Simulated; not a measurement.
# SiAs (quartet): one geometry, many settings

Aim: run SiAs (quartet) at one geometry under a spread of methods and options, and see what each costs and gives.

Method: the settings change from run to run; program: unnamed code, Gaussian basis.

20 further runs of the same task are left out: 10 that didn't finish, 10 set aside as unsound or not needed. Runs told in other sessions of the task aren't counted.

## Step 1: The system

The geometry is a PBE0/def2-TZVP stationary point (not a proven minimum). No spin-orbit coupling is included. The filled d shell of As may be among the frozen orbitals whatever the setting's name suggests.

2 atoms, charge 0, spin multiplicity 4.

Atoms are counted from 1 here; the program's logs count them from 0.

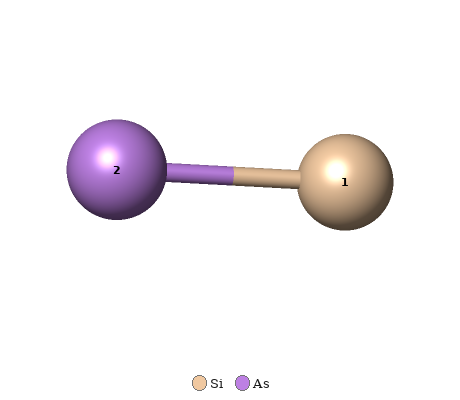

The geometry (silicon light orange, arsenic purple); atoms are numbered from 1 in the order of the file.

## Step 2: CCSD on ROHF/STO-3G

Contents of in.yaml:

```yaml
crystal:
  periodic: [false, false, false]
  atoms:
    - {symbol: Si, position_ang: [0.000000, 0.000000, 0.000000]}
    - {symbol: As, position_ang: [0.000000, 0.000000, 2.453600]}
basis:
  gaussian: {orbitals: STO-3G}
magnetization: {spin_polarized: false, initial_magnetization: 3}
correlation: {method: ccsd, electrons: outside_noble_gas}
```

On the command line:

```console
dft run in.yaml --threads 1 --pin off --events-out ev --progress --plain --max-ram 2393MiB
```

What it wrote, shortened:

```text
Functional definition: HF
  name "HF"
  cite "Fock, Z. Phys. 61, 126 (1930) doi:10.1007/BF01340294"
  parent pbe
[...]
264 factors; integrals over basis functions are off by at most 9.4e-6 eV
[...]
mean field -67886.22526814 eV, -2494.7727636681 hartree, gradient 6.5e-7 eV, S^2 3.750000; 5 other end points of the search recorded, 0 dependent functions left out
[...]
determinant -67886.22526814 eV, -2494.7727636681 hartree, with singles and doubles -67887.26739868 eV, -2494.8110612590 hartree
determinant -67884.58400655 eV, -2494.7124484171 hartree, with singles and doubles -67886.25303786 eV, -2494.7737841863 hartree
determinant -67884.23319904 eV, -2494.6995564789 hartree, with singles and doubles -67885.58606605 eV, -2494.7492734244 hartree
19 core orbitals not correlated: weight in the atoms' cores, before any rotation towards them, 0.998 or more for the frozen orbitals, at most 0.001 for the correlated occupied ones
reference -67886.22526814 eV, -2494.7727636681 hartree; 6, 3 occupied and 2, 5 virtual orbitals, 264 factors
second order -0.60719674 eV of doubles, -0.02607776 eV of singles
cycle   1  -1.04220746 eV  change   -7.7e-5 eV  update   7.2e-4
[...]
cycle   7  -1.04269011 eV  change   -6.7e-7 eV  update   3.8e-6
Total energy: -67887.26795825 eV, -2494.8110818229 hartree
```

It took 2.4 s on 1 thread of Intel Xeon at 2.80GHz, shared host.

From the report: correlation -1.0427 eV; T1 0.018; largest double amplitude 0.12.

## Step 3: BCCD(T) on UHF/def2-SVP

Contents of in.yaml:

```yaml
crystal:
  periodic: [false, false, false]
  atoms:
    - {symbol: Si, position_ang: [0.000000, 0.000000, 0.000000]}
    - {symbol: As, position_ang: [0.000000, 0.000000, 2.453600]}
basis:
  gaussian: {orbitals: def2-SVP}
magnetization: {spin_polarized: true, initial_magnetization: 3}
correlation: {method: bccd_t, electrons: outside_noble_gas}
accuracy: high
scf: {omitted_lower_state_checks: [cluster_reference]}
```

The command is unchanged.

What it wrote, shortened:

```text
Functional definition: HF
  name "HF"
  cite "Fock, Z. Phys. 61, 126 (1930) doi:10.1007/BF01340294"
  parent pbe
[...]
785 factors; integrals over basis functions are off by at most 4.3e-9 eV
[...]
mean field -68645.79458903 eV, -2522.6864213562 hartree, gradient 3.7e-8 eV, S^2 3.785761; 12 other end points of the search recorded, 0 dependent functions left out
19 core orbitals not correlated: weight in the atoms' cores, before any rotation towards them, 1.000 or more for the frozen orbitals, at most 0.000 for the correlated occupied ones
reference -68645.79458903 eV, -2522.6864213562 hartree; 6, 3 occupied and 25, 28 virtual orbitals, 785 factors
second order -3.26457679 eV of doubles, -0.00000000 eV of singles
cycle   1  -3.88933238 eV  change   -6.2e-1 eV  update   7.7e-2
[...]
cycle  25  -4.16334370 eV  change  -6.0e-10 eV  update  9.5e-10
perturbative correction -0.14744022 eV, -0.0054183283 hartree
Total energy: -68650.10537296 eV, -2522.8448397436 hartree
Checks for a lower state left out: cluster_reference
```

It took 6 s on 1 thread of Intel Xeon at 2.80GHz, shared host.

From the report: ⟨S²⟩ of the determinant 3.786 (pure quartet: 3.75); correlation -4.3108 eV; largest double amplitude 0.09.

## Step 4: MP2 on ROHF/aug-cc-pVDZ

Contents of in.yaml:

```yaml
crystal:
  periodic: [false, false, false]
  atoms:
    - {symbol: Si, position_ang: [0.000000, 0.000000, 0.000000]}
    - {symbol: As, position_ang: [0.000000, 0.000000, 2.453600]}
basis:
  gaussian: {orbitals: aug-cc-pVDZ}
magnetization: {spin_polarized: false, initial_magnetization: 3}
correlation: {method: mp2, electrons: outside_noble_gas}
output: {forces: true}
```

Same command.

What it wrote, shortened:

```text
Functional definition: HF
  name "HF"
  cite "Fock, Z. Phys. 61, 126 (1930) doi:10.1007/BF01340294"
  parent pbe
[...]
709 factors; integrals over basis functions are off by at most 7.8e-4 eV
[...]
mean field -68655.04651627 eV, -2523.0264234108 hartree, gradient 1.4e-6 eV, S^2 3.750000; 10 other end points of the search recorded, 0 dependent functions left out
[...]
19 core orbitals not correlated: weight in the atoms' cores, before any rotation towards them, 1.000 or more for the frozen orbitals, at most 0.000 for the correlated occupied ones
reference -68655.04651627 eV, -2523.0264234108 hartree; 6, 3 occupied and 38, 41 virtual orbitals, 709 factors
second order -3.55498173 eV of doubles, -0.13233775 eV of singles
[...]
Total energy: -68658.73383575 eV, -2523.1619299024 hartree
Atom 0 at     0.000000     0.000000     0.000000 Å, force     0.000000     0.000000    -0.251564 eV/Å
Atom 1 at     0.000000     0.000000     2.453600 Å, force    -0.000000    -0.000000     0.251564 eV/Å
Dipole moment:     0.000000     0.000000    -0.010183 e Å
```

Wall time 12 s (1 thread of Intel Xeon at 2.80GHz, shared host).

## Step 5: CCSD on ROHF/cc-pVTZ

Contents of in.yaml:

```yaml
crystal:
  periodic: [false, false, false]
  atoms:
    - {symbol: Si, position_ang: [0.000000, 0.000000, 0.000000]}
    - {symbol: As, position_ang: [0.000000, 0.000000, 2.453600]}
basis:
  gaussian: {orbitals: cc-pVTZ}
magnetization: {spin_polarized: false, initial_magnetization: 3}
correlation: {method: ccsd, electrons: outside_noble_gas}
output: {forces: true}
```

Same command.

What it wrote, shortened:

```text
Functional definition: HF
  name "HF"
  cite "Fock, Z. Phys. 61, 126 (1930) doi:10.1007/BF01340294"
  parent pbe
[...]
495 factors; integrals over basis functions are off by at most 8.3e-4 eV
[...]
mean field -68657.10674124 eV, -2523.1021352823 hartree, gradient 3.2e-6 eV, S^2 3.750000; 13 other end points of the search recorded, 0 dependent functions left out
[...]
determinant -68657.10674124 eV, -2523.1021352823 hartree, with singles and doubles -68662.55246360 eV, -2523.3022618878 hartree
determinant -68656.25774784 eV, -2523.0709353502 hartree, with singles and doubles -68662.03152726 eV, -2523.2831178302 hartree
determinant -68655.82781484 eV, -2523.0551356038 hartree, with singles and doubles -68661.57287332 eV, -2523.2662626087 hartree
determinant -68657.10674124 eV, -2523.1021352823 hartree, with singles and doubles -68662.49748703 eV, -2523.3002415360 hartree
determinant -68656.25774784 eV, -2523.0709353502 hartree, with singles and doubles -68661.99010214 eV, -2523.2815954852 hartree
19 core orbitals not correlated: weight in the atoms' cores, before any rotation towards them, 1.000 or more for the frozen orbitals, at most 0.000 for the correlated occupied ones
reference -68657.10674124 eV, -2523.1021352823 hartree; 6, 3 occupied and 52, 55 virtual orbitals, 495 factors
second order -4.39137852 eV of doubles, -0.14255589 eV of singles
cycle   1  -5.39074553 eV  change    2.6e-7 eV  update   2.7e-6
[...]
cycle   4  -5.39074487 eV  change    1.5e-7 eV  update   2.8e-7
[...]
Total energy: -68662.49748612 eV, -2523.3002415024 hartree
Atom 0 at     0.000000     0.000000     0.000000 Å, force    -0.000000     0.000000    -0.162647 eV/Å
Atom 1 at     0.000000     0.000000     2.453600 Å, force     0.000000    -0.000000     0.162647 eV/Å
Dipole moment:     0.000000     0.000000    -0.018903 e Å
```

It took 21 s on 1 thread of Intel Xeon at 2.80GHz, shared host; peak memory 0.26 GiB.

From the report: correlation -5.3907 eV; T1 0.027; largest double amplitude 0.07.

## Step 6: CCSD(T)/cc-pVDZ

Contents of in.yaml:

```yaml
crystal:
  periodic: [false, false, false]
  atoms:
    - {symbol: Si, position_ang: [0.000000, 0.000000, 0.000000]}
    - {symbol: As, position_ang: [0.000000, 0.000000, 2.453600]}
basis:
  gaussian: {orbitals: cc-pVDZ}
magnetization: {spin_polarized: true, initial_magnetization: 3}
hamiltonian: {xc: {name: r2SCAN}, pseudopotentials: {relativity: none}}
correlation: {method: ccsd_t, electrons: all}
accuracy: high
```

The command is unchanged.

What it wrote, shortened:

```text
Functional definition: r2SCAN
  name "r2SCAN"
  cite "Furness, Kaplan, Ning, Perdew & Sun, J. Phys. Chem. Lett. 11, 8208 (2020) doi:10.1021/acs.jpclett.0c02405"
  cite "Furness, Kaplan, Ning, Perdew & Sun, J. Phys. Chem. Lett. 11, 9248 (2020) doi:10.1021/acs.jpclett.0c03077"
  parent r2scan
[...]
830 factors; integrals over basis functions are off by at most 4.5e-9 eV
[...]
mean field -68713.47758806 eV, -2525.1737256933 hartree, gradient 2.2e-8 eV, S^2 3.764992; 12 other end points of the search recorded, 0 dependent functions left out
reference -68654.72805297 eV, -2523.0147201006 hartree; 25, 22 occupied and 20, 23 virtual orbitals, 830 factors
second order -4.47323118 eV of doubles, -0.34947414 eV of singles
cycle   1  -5.11918008 eV  change   -3.1e-1 eV  update   7.3e-2
[...]
cycle  23  -5.39368480 eV  change  -2.8e-10 eV  update   2.2e-9
perturbative correction -0.19605358 eV, -0.0072048362 hartree
Total energy: -68660.31779135 eV, -2523.2201391972 hartree
```

Run time: 51 s. Hardware: 1 thread of Intel Xeon at 2.80GHz, shared host; peak memory 0.27 GiB.

From the report: ⟨S²⟩ of the determinant 3.765 (pure quartet: 3.75); correlation -5.5897 eV; T1 0.010; largest double amplitude 0.08. The orbitals are Kohn-Sham ones, so correlation energy and T1 don't compare with those on Hartree-Fock orbitals.

## Step 7: The runs in one table

Where basis and cores are those of an earlier UCCSDT(Q)/cc-pVTZ run (-68662.8195 eV), and the records show the same count of frozen orbitals and kind of state, the miss against it is given; a blank cell means that this couldn't be shown.

| level | correlated | functions | energy (eV) | from UCCSDT(Q) (meV) | time |
| --- | --- | --- | --- | --- | --- |
| CCSD on ROHF/STO-3G | outside noble gas | 27 | -67887.2680 |  | 2.4 s |
| BCCD(T) on UHF/def2-SVP | outside noble gas | 50 | -68650.1054 |  | 6 s |
| MP2 on ROHF/aug-cc-pVDZ | outside noble gas | 63 | -68658.7338 |  | 12 s |
| CCSD on ROHF/cc-pVTZ | outside noble gas | 77 | -68662.4975 | 322.1 | 21 s |
| CCSD(T)/cc-pVDZ (on r2SCAN orbitals) | all | 45 | -68660.3178 |  | 51 s |

## Step 8: Outcome

| quantity | value |
| --- | --- |
| runs | 5 |
| quickest | CCSD on ROHF/STO-3G, 2.4 s |
| slowest | CCSD(T)/cc-pVDZ (on r2SCAN orbitals), 51 s |

In words: Total energies in different bases, with other cores or another treatment of relativity can't be set against each other. «valence» and «outside noble gas» are the program's key words; the logs give how many orbitals each freezes, and for Ga to Kr the 3d shell needn't follow the word's plain sense. CCSD(T)/cc-pVDZ (on r2SCAN orbitals) took 22 times as long as CCSD on ROHF/STO-3G; the jobs differ in more than the method.
